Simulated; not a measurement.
## Which site? a vacancy of O in glassy 77ZrO2-23SiO2 (mol %) (90 atoms)

Aim: make a vacancy of O at several sites of glassy 77ZrO2-23SiO2 (mol %) (90 atoms), relax each, and compare their energies.

Program: an electronic-structure code. Level of theory: Kohn-Sham DFT, PBE, PAW (set soft_2), plane waves. Results are calculated unless marked as measured.

## (1) The starting structure

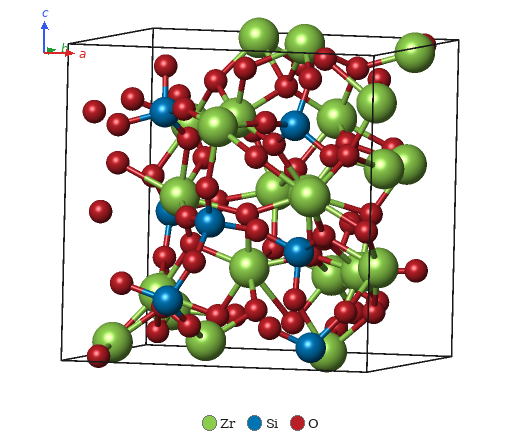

The cell as given, slightly off an axis (zirconium green, silicon blue, oxygen red). Bonds to atoms that aren't drawn are left out. Some periodic images of atoms are drawn too.

The cell holds 90 atoms: 23 Zr, 7 Si and 60 O. Cell: a = 10.551 Å, b = 10.551 Å, c = 10.551 Å, α = 90.0°, β = 90.0°, γ = 90.0°. 90 atoms (23 Zr, 7 Si, 60 O) placed at random at 4.39 g/cm³, melted at 4000 K for 10 ps at fixed volume with the Morse and Coulomb pair potential with partial charges (Pedone, Malavasi, Menziani, Cormack and Segre, J. Phys. Chem. B 110, 11780 (2006)). Quenched from 1800 K to 300 K at 50 K/ps and fixed volume, held 10 ps at zero pressure, then minimised at fixed cell.

Limits known from the start: The quench rate of 50 K/ps is many orders above laboratory rates, so the cell is likely richer in defects and strain than a real sample. The network of bonds at the start is that of the classical potential that made the cell, and needn't be the one that DFT or experiment would give. The Brillouin zone is sampled at Γ only, in a cell whose shortest periodic width is 11 Å.

## (2) Single point at the start

A single point comes first, to see the forces before anything moves.

input.yaml

```yaml
crystal:
  lattice:
    - [10.55091, 0.0, 0.0]
    - [0.0, 10.55091, 0.0]
    - [0.0, 0.0, 10.55091]
  atoms:
    - { symbol: Zr, position: [0.13118, 0.66354, 0.18394] }
    - { symbol: Zr, position: [0.97556, 0.19603, 0.31899] }
    - { symbol: Zr, position: [0.23315, 0.5175, 0.50047] }
    - { symbol: Zr, position: [0.42636, 0.65947, 0.276] }
    - { symbol: Zr, position: [0.08428, 0.99393, 0.11319] }
    - { symbol: Zr, position: [0.62882, 0.6012, 0.51697] }
    - { symbol: Zr, position: [0.38522, 0.61207, 0.75024] }
    - { symbol: Zr, position: [0.94314, 0.35496, 0.62231] }
    - { symbol: Zr, position: [0.92016, 0.70524, 0.61835] }
    - { symbol: Zr, position: [0.926, 0.75113, 0.96933] }
    - { symbol: Zr, position: [0.65593, 0.82485, 0.7471] }
    - { symbol: Zr, position: [0.35701, 0.41466, 0.05486] }
    - { symbol: Zr, position: [0.38985, 0.84276, 0.99173] }
    - { symbol: Zr, position: [0.43137, 0.93201, 0.50764] }
    - { symbol: Zr, position: [0.78988, 0.04459, 0.54339] }
    - { symbol: Zr, position: [0.17408, 0.84174, 0.71388] }
    - { symbol: Zr, position: [0.80497, 0.60629, 0.27901] }
    - { symbol: Zr, position: [0.46668, 0.09961, 0.75035] }
    - { symbol: Zr, position: [0.05918, 0.38815, 0.04067] }
    - { symbol: Zr, position: [0.6045, 0.61162, 0.99124] }
    - { symbol: Zr, position: [0.97094, 0.14815, 0.84169] }
    - { symbol: Zr, position: [0.7715, 0.34798, 0.03784] }
    - { symbol: Zr, position: [0.64023, 0.86093, 0.24968] }
    - { symbol: Si, position: [0.41239, 0.23058, 0.44004] }
    - { symbol: Si, position: [0.22933, 0.3304, 0.77639] }
    - { symbol: Si, position: [0.09398, 0.91946, 0.42972] }
    - { symbol: Si, position: [0.63641, 0.39966, 0.74532] }
    - { symbol: Si, position: [0.68353, 0.31063, 0.35198] }
    - { symbol: Si, position: [0.31128, 0.11881, 0.19457] }
    - { symbol: Si, position: [0.80297, 0.04192, 0.06794] }
    - { symbol: O, position: [0.73876, 0.65347, 0.67999] }
    - { symbol: O, position: [0.97908, 0.03204, 0.44125] }
    - { symbol: O, position: [0.02999, 0.31726, 0.45569] }
    - { symbol: O, position: [0.79624, 0.16072, 0.97371] }
    - { symbol: O, position: [0.62057, 0.0061, 0.66508] }
    - { symbol: O, position: [0.87539, 0.16867, 0.6714] }
    - { symbol: O, position: [0.31317, 0.7056, 0.11774] }
    - { symbol: O, position: [0.51457, 0.72892, 0.84821] }
    - { symbol: O, position: [0.44265, 0.56166, 0.4502] }
    - { symbol: O, position: [0.92854, 0.3252, 0.17066] }
    - { symbol: O, position: [0.42788, 0.1317, 0.55398] }
    - { symbol: O, position: [0.29156, 0.99063, 0.10456] }
    - { symbol: O, position: [0.62149, 0.67608, 0.32236] }
    - { symbol: O, position: [0.39133, 0.12926, 0.32005] }
    - { symbol: O, position: [0.00943, 0.73978, 0.78962] }
    - { symbol: O, position: [0.00737, 0.5804, 0.03264] }
    - { symbol: O, position: [0.26347, 0.68493, 0.61621] }
    - { symbol: O, position: [0.81514, 0.77798, 0.17562] }
    - { symbol: O, position: [0.02302, 0.53448, 0.59908] }
    - { symbol: O, position: [0.53816, 0.77453, 0.58544] }
    - { symbol: O, position: [0.43722, 0.51481, 0.91339] }
    - { symbol: O, position: [0.09073, 0.2836, 0.73446] }
    - { symbol: O, position: [0.67141, 0.44259, 0.89248] }
    - { symbol: O, position: [0.90115, 0.95502, 0.98186] }
    - { symbol: O, position: [0.2114, 0.39259, 0.91823] }
    - { symbol: O, position: [0.82601, 0.8837, 0.65481] }
    - { symbol: O, position: [0.49804, 0.97964, 0.90125] }
    - { symbol: O, position: [0.54245, 0.76777, 0.1017] }
    - { symbol: O, position: [0.30772, 0.33586, 0.44725] }
    - { symbol: O, position: [0.72382, 0.45595, 0.38824] }
    - { symbol: O, position: [0.32213, 0.21969, 0.79532] }
    - { symbol: O, position: [0.75774, 0.40044, 0.6546] }
    - { symbol: O, position: [0.99237, 0.58482, 0.29113] }
    - { symbol: O, position: [0.07451, 0.17044, 0.00795] }
    - { symbol: O, position: [0.35166, 0.23367, 0.11079] }
    - { symbol: O, position: [0.0888, 0.81129, 0.05467] }
    - { symbol: O, position: [0.15521, 0.13208, 0.24322] }
    - { symbol: O, position: [0.19943, 0.46606, 0.15404] }
    - { symbol: O, position: [0.6706, 0.96527, 0.41081] }
    - { symbol: O, position: [0.48991, 0.51646, 0.15147] }
    - { symbol: O, position: [0.24082, 0.64091, 0.34661] }
    - { symbol: O, position: [0.08874, 0.87419, 0.28535] }
    - { symbol: O, position: [0.27611, 0.44787, 0.68943] }
    - { symbol: O, position: [0.79138, 0.21185, 0.41117] }
    - { symbol: O, position: [0.67819, 0.00328, 0.12679] }
    - { symbol: O, position: [0.74279, 0.74218, 0.91368] }
    - { symbol: O, position: [0.90795, 0.06635, 0.18287] }
    - { symbol: O, position: [0.75028, 0.53354, 0.10488] }
    - { symbol: O, position: [0.57748, 0.26374, 0.75971] }
    - { symbol: O, position: [0.67834, 0.29281, 0.20222] }
    - { symbol: O, position: [0.05824, 0.82533, 0.54467] }
    - { symbol: O, position: [0.8124, 0.68764, 0.45755] }
    - { symbol: O, position: [0.55204, 0.2867, 0.41738] }
    - { symbol: O, position: [0.45192, 0.85096, 0.3294] }
    - { symbol: O, position: [0.27717, 0.75054, 0.85622] }
    - { symbol: O, position: [0.92301, 0.34898, 0.90403] }
    - { symbol: O, position: [0.23523, 0.95482, 0.46537] }
    - { symbol: O, position: [0.54107, 0.50295, 0.67781] }
    - { symbol: O, position: [0.35177, 0.9384, 0.69198] }
    - { symbol: O, position: [0.08929, 0.00159, 0.78938] }
kpoints:
  mp_grid: { grid: [1, 1, 1] }
hamiltonian:
  xc: pbe
scf:
  occupations: { method: fixed }
output:
  forces: true
```

Command:

```sh
$ dft run input.yaml --threads 4 --pin off --max-ram 8192MiB --backend cpu --events-out ev --progress --plain --runs-dir out
```

Numbers of over 12 decimals in the logs are rounded to 6 here.

The log of the run:

```text
[...]
Pseudopotentials: kind: paw
Pseudopotential: Zr, paw, valence charge 12, recommended cutoff 420 eV (normal), Zr.paw
Pseudopotential: Si, paw, valence charge 4, recommended cutoff 420 eV (normal), Si.paw
Pseudopotential: O, paw, valence charge 6, recommended cutoff 420 eV (normal), O.paw
[... 5 lines on functional and potentials left out ...]
Crystal: 90 atoms, lattice volume = 1174.545 Å³
Basis set: ecut = 420 eV, 22983 PW (Γ), exchange–correlation on 144×144×144 points (8 copies of the dense FFT grid, shifted against one another)
Bands: 422, of which v1, the nominal top of the filled ones, is band 332 counted from 1 (331 counted from 0)
Symmetry: 1 space group operations
Space group: P1 (ITA 1), of the structure as read, at distance tolerance 1.1e-4 Å
k-points: 1
[... 7 lines on functional and potentials left out ...]
Initial density: superposition of atomic densities (neutral atoms: chi_scale 0, normalization atom), corrected by the library's trained network
Initial wavefunctions: pseudopotential atomic-orbital guess
[...]
SCF iter   1: F=—  HF=-134854.405115 eV  |F-HF|=—  |Δ(HF+E_count)|=         —  Δρ=4.03e-3  dr2=1.68e-1  ethr=1.77e-3  ⟨swp⟩=5.0  Hψ=1286  notcnv=0  defer=87
preconditioner: auto → Resta (q_TF=auto, 2.481 Å⁻¹)  ε∞=3.9  [insulator: Δε(μ)=3.215 eV  Ē_g=15.924 eV  n_scr=304 (ndim 8)  ℏωp=26.9 eV  f_vac=0.086  ε∞_Penn≈3.9]
[...]
SCF iter   9: F=—  HF=-134854.383786 eV  |F-HF|=—  |Δ(HF+E_count)|=   1.55e-6  Δρ=5.72e-6  dr2=3.85e-7  ethr=1.92e-10  ⟨swp⟩=2.0  Hψ=581  notcnv=0  defer=83
SCF iter  10: F=-134854.383786 eV  HF=-134854.383786 eV  |F-HF|=6.78e-9  |Δ(HF+E_count)|=   1.31e-7  Δρ=2.36e-6  dr2=6.50e-8  ethr=1.51e-11  ⟨swp⟩=3.0  Hψ=1340  notcnv=0
SCF 1 converged in 10 iterations: F = -134854.383786 eV  dr2 = 6.50e-8
[...]
SCF converged after 10 iterations
Free energy (F): -134854.383786 eV
Harris-Foulkes:  -134854.383786 eV  (|F-HF|=6.78e-9)
Internal energy: -134854.383786 eV  (E = F + TS)
E sigma→0 (E₀):  -134854.383786 eV
Fermi energy:    7.702251 eV
--- Per-component energies (eV) ---
[...]
Σ components = -134854.383786   (vs F -134854.383786, Δ=0.00e0)
--- Forces (eV/Å), atoms counted from 1 ---
  atom   1  Zr    -1.39424377    -0.11509042     0.62576990
  atom   2  Zr     0.45691751     1.06975697     0.48914473
  atom   3  Zr     0.47935928     0.15446927    -0.99205895
  atom   4  Zr     0.06669068    -0.37607489     0.05827951
[...]
atom  90  O     -0.10561075    -0.15587499    -0.11586544
  max |Σ_I F_I| component: 7.97e-5 eV/Å
```

The job ended after 12 s (4 threads of Arm Neoverse V2, shared host; peak memory 1.5 GiB; 45 s of CPU time).

Reading the cycles: dr2 is the Hartree energy of the density residual (eV), the measure of convergence; HF is the Harris–Foulkes estimate of the energy, which meets the free energy F at convergence.

The r.m.s. force at the start is 0.76 eV/Å.

## (3) Relaxation

With the cell held, the atoms are moved downhill towards a nearby minimum.

input.yaml

```yaml
crystal:
  lattice:
    - [10.55091, 0.0, 0.0]
    - [0.0, 10.55091, 0.0]
    - [0.0, 0.0, 10.55091]
  atoms:
    [... the 90 atom lines of step 2 ...]
kpoints:
  mp_grid: { grid: [1, 1, 1] }
hamiltonian:
  xc: pbe
scf:
  occupations: { method: fixed }
output:
  forces: true
relax:
  f_tol: 0.05
  max_steps: 120
```

The log of the run:

```text
[...]
Crystal: 90 atoms, lattice volume = 1174.545 Å³
Basis set: ecut = 420 eV, 22983 PW (Γ), exchange–correlation on 144×144×144 points (8 copies of the dense FFT grid, shifted against one another)
Bands: 422, of which v1, the nominal top of the filled ones, is band 332 counted from 1 (331 counted from 0)
Symmetry: 1 space group operations
[...]
k-points: 1
[...]
SCF iter   1: F=—  HF=-134854.405115 eV  |F-HF|=—  |Δ(HF+E_count)|=         —  Δρ=4.03e-3  dr2=1.68e-1  ethr=1.77e-3  ⟨swp⟩=5.0  Hψ=1286  notcnv=0  defer=87
[...]
SCF iter   5: F=—  HF=-134854.383723 eV  |F-HF|=—  |Δ(HF+E_count)|=   1.21e-4  Δρ=1.52e-4  dr2=2.59e-4  ethr=1.50e-7  ⟨swp⟩=2.0  Hψ=577  notcnv=0  defer=88
SCF iter   6: F=-134854.383774 eV  HF=-134854.383761 eV  |F-HF|=1.24e-5  |Δ(HF+E_count)|=   3.85e-5  Δρ=5.18e-5  dr2=3.45e-5  ethr=9.41e-9  ⟨swp⟩=2.0  Hψ=1334  notcnv=0
SCF 1 converged in 6 iterations: F = -134854.383774 eV  dr2 = 3.45e-5
[...]
relax step   1: F+E_penalty+E_count = -134854.38377373 eV  Δ(F+E_penalty+E_count) = +0.000e0 eV  max|allowed force component| = 3.327e0 eV/Å  Δτ_max = 0.0000 Å  (6 SCF iters, dr2 threshold 6.25e-5 eV, accepted)
[...]
relax step   2: F+E_penalty+E_count = -134856.15702997 eV  Δ(F+E_penalty+E_count) = -1.773e0 eV  max|allowed force component| = 1.757e0 eV/Å  Δτ_max = 0.1451 Å  (7 SCF iters, dr2 threshold 1.00e-4 eV, accepted)
[...]
relax step   3: F+E_penalty+E_count = -134856.91313637 eV  Δ(F+E_penalty+E_count) = -7.561e-1 eV  max|allowed force component| = 9.597e-1 eV/Å  Δτ_max = 0.0884 Å  (6 SCF iters, dr2 threshold 1.00e-4 eV, accepted)
relax step   4: F+E_penalty+E_count = -134857.53153464 eV  Δ(F+E_penalty+E_count) = -6.184e-1 eV  max|allowed force component| = 7.080e-1 eV/Å  Δτ_max = 0.2000 Å  (8 SCF iters, dr2 threshold 1.00e-4 eV, accepted)
relax step   5: F+E_penalty+E_count = -134857.75080234 eV  Δ(F+E_penalty+E_count) = -2.193e-1 eV  max|allowed force component| = 4.278e-1 eV/Å  Δτ_max = 0.2000 Å  (6 SCF iters, dr2 threshold 1.00e-4 eV, accepted)
relax step   6: F+E_penalty+E_count = -134857.73122291 eV  Δ(F+E_penalty+E_count) = +1.958e-2 eV  max|allowed force component| = 3.153e-1 eV/Å  Δτ_max = 0.2000 Å  (7 SCF iters, dr2 threshold 6.69e-5 eV, rejected (line search))
relax step   7: F+E_penalty+E_count = -134857.81695999 eV  Δ(F+E_penalty+E_count) = -6.616e-2 eV  max|allowed force component| = 1.305e-1 eV/Å  Δτ_max = 0.1000 Å  (11 SCF iters, accepted)
relax step   8: F+E_penalty+E_count = -134857.82483027 eV  Δ(F+E_penalty+E_count) = -7.870e-3 eV  max|allowed force component| = 8.173e-2 eV/Å  Δτ_max = 0.1000 Å  (9 SCF iters, accepted)
[...]
relax step   9: F+E_penalty+E_count = -134857.82944907 eV  Δ(F+E_penalty+E_count) = -4.619e-3 eV  max|allowed force component| = 4.383e-2 eV/Å  Δτ_max = 0.0631 Å  (9 SCF iters, accepted)
SCF converged after 9 iterations
Free energy (F): -134857.829449 eV
[...]
Internal energy: -134857.829449 eV  (E = F + TS)
E sigma→0 (E₀):  -134857.829449 eV
Fermi energy:    7.440226 eV
[...]
Σ components = -134857.829449   (vs F -134857.829449, Δ=0.00e0)
--- Forces (eV/Å), atoms counted from 1 ---
  atom   1  Zr    -0.03448124    -0.00418321     0.01504855
  atom   2  Zr    -0.00391526     0.00907256     0.02156809
  atom   3  Zr    -0.04382886     0.00754445    -0.00874928
  atom   4  Zr     0.01367220     0.00631490     0.00450948
[...]
atom  90  O     -0.00068946    -0.00561358     0.00213596
  max |Σ_I F_I| component: 6.84e-5 eV/Å
--- Relaxed structure (9 steps of the walk, 8 accepted, 0 SCFs on fresh bases) ---
  F+E_penalty+E_count = -134857.82944907 eV   max|allowed force component| = 4.383e-2 eV/Å
  atoms:
    - { symbol: Zr, position: [0.127848, 0.679195, 0.195007] }
    - { symbol: Zr, position: [0.972985, 0.202898, 0.320799] }
    - { symbol: Zr, position: [0.269867, 0.515327, 0.496472] }
    - { symbol: Zr, position: [0.429009, 0.663642, 0.276420] }
[...]
- { symbol: O, position: [0.089204, -0.00198064, 0.766613] }
```

It took 85 s on 4 threads; peak memory 1.5 GiB; 5.4 min of CPU time.

The relaxation converged after 9 steps, 3.45 eV below its start, with a largest force component of 0.044 eV/Å.

## (4) Single point at the relaxed geometry

One more single point at the end of the walk gives the fuller output and checks the residual forces.

input.yaml

```yaml
crystal:
  lattice:
    - [10.55091, 0.0, 0.0]
    - [0.0, 10.55091, 0.0]
    - [0.0, 0.0, 10.55091]
  atoms:
    - { symbol: Zr, position: [0.12785, 0.67919, 0.19501] }
    - { symbol: Zr, position: [0.97298, 0.2029, 0.3208] }
    - { symbol: Zr, position: [0.26987, 0.51533, 0.49647] }
    - { symbol: Zr, position: [0.42901, 0.66364, 0.27642] }
    - { symbol: Zr, position: [0.07779, 0.9964, 0.10801] }
    - { symbol: Zr, position: [0.63917, 0.58951, 0.51915] }
    [... 78 atom lines left out ...]
    - { symbol: O, position: [0.27846, 0.7717, 0.85294] }
    - { symbol: O, position: [0.91986, 0.36614, 0.91133] }
    - { symbol: O, position: [0.23325, 0.94907, 0.49401] }
    - { symbol: O, position: [0.53355, 0.50812, 0.68337] }
    - { symbol: O, position: [0.37307, 0.93414, 0.68554] }
    - { symbol: O, position: [0.0892, 0.99802, 0.76661] }
kpoints:
  mp_grid: { grid: [1, 1, 1] }
hamiltonian:
  xc: pbe
scf:
  occupations: { method: fixed }
output:
  forces: true
  stress: true
  populations: intrinsic
  dos:
    method: { smearing: { sigma: 0.08 } }
    de: 0.1
    projected: { site_lists: { O: [O], Si: [Si], Zr: [Zr] } }
  eigenvalues: true
  write_density: true
  write_potential: true
  volumetric_format: npy
  elf: true
```

The log of the run:

```text
[...]
Crystal: 90 atoms, lattice volume = 1174.545 Å³
Basis set: ecut = 420 eV, 22983 PW (Γ), exchange–correlation on 144×144×144 points (8 copies of the dense FFT grid, shifted against one another)
Bands: 422, of which v1, the nominal top of the filled ones, is band 332 counted from 1 (331 counted from 0)
Symmetry: 1 space group operations
[...]
k-points: 1
[...]
SCF iter   1: F=—  HF=-134857.838420 eV  |F-HF|=—  |Δ(HF+E_count)|=         —  Δρ=3.86e-3  dr2=1.36e-1  ethr=1.77e-3  ⟨swp⟩=5.0  Hψ=1410  notcnv=0  defer=87
[...]
SCF iter  10: F=-134857.829438 eV  HF=-134857.829438 eV  |F-HF|=1.48e-8  |Δ(HF+E_count)|=   1.93e-7  Δρ=2.35e-6  dr2=5.84e-8  ethr=1.51e-11  ⟨swp⟩=18.0  Hψ=3432  notcnv=0
SCF 1 converged in 10 iterations: F = -134857.829438 eV  dr2 = 5.84e-8
[...]
SCF converged after 10 iterations
Free energy (F): -134857.829438 eV
[...]
Internal energy: -134857.829438 eV  (E = F + TS)
E sigma→0 (E₀):  -134857.829438 eV
Fermi energy:    7.439777 eV
[...]
--- Forces (eV/Å), atoms counted from 1 ---
  atom   1  Zr    -0.03420576    -0.00332986     0.01417743
  atom   2  Zr    -0.00325063     0.00873506     0.02236588
  atom   3  Zr    -0.04413152     0.00650968    -0.00838081
  atom   4  Zr     0.01409021     0.00749485     0.00425263
  atom   5  Zr    -0.01376333     0.00684007    -0.01213512
  atom   6  Zr     0.00704586    -0.00708655     0.00531620
  atom   7  Zr     0.00786249     0.00227611    -0.01608164
  atom   8  Zr    -0.00656668     0.00602062    -0.00103615
  atom   9  Zr     0.00792077    -0.02243330    -0.02372458
  atom  10  Zr    -0.00702662    -0.00824613    -0.00530964
  atom  11  Zr     0.00143835     0.00318007     0.00048385
  atom  12  Zr     0.00515893     0.00155957     0.00382065
  atom  13  Zr     0.00255019    -0.01257307     0.00353625
  atom  14  Zr    -0.00391321    -0.01178998    -0.01098847
[...]
atom  89  O     -0.00497520    -0.01182024     0.00466531
  atom  90  O     -0.00029108    -0.00582461     0.00233147
  max |Σ_I F_I| component: 1.19e-4 eV/Å
--- Stress (GPa, compression-positive) ---
        2.864755       1.159882       1.552485
        1.159883       1.412943       0.911125
        1.552485       0.911125       1.741978
  P = ⅓ Tr σ = 2.0066 GPa (20.066 kbar)
--- Band table (eV) ---
[...]
--- intrinsic populations: 90 sites ---
  site symbol       q [e]
     0     Zr     10.5642
     1     Zr     10.4965
     2     Zr     10.4633
[...]
89      O      6.6560
  spilling = -0.000000 (of n_electrons = 664.000000)
```

Run time: 20 s. Hardware: 4 threads; peak memory 1.7 GiB.

Read from the output:

```yaml
free_energy: -134857.8294 eV
free_energy_per_atom: -1498.4203 eV/atom
scf_cycles: 10
pressure: 2.007 GPa
r_m_s_force_component: 0.00913 eV/Å
longest_force: 0.04539 eV/Å
fermi_energy: 7.44 eV
spacing_of_highest_filled_and_lowest_empty_level: 3.802 eV
```

[end of part 1 of 3]

[Logs are printed without paths, hosts, clocks, repeated set-up lines and the standing remarks that a program may print on its own settings, such as how far it seeks lower states.]

[Hosts, paths, dates, database ids (printed as entryN), source tags and the programs' standing remarks are cut or masked in the printed files.]
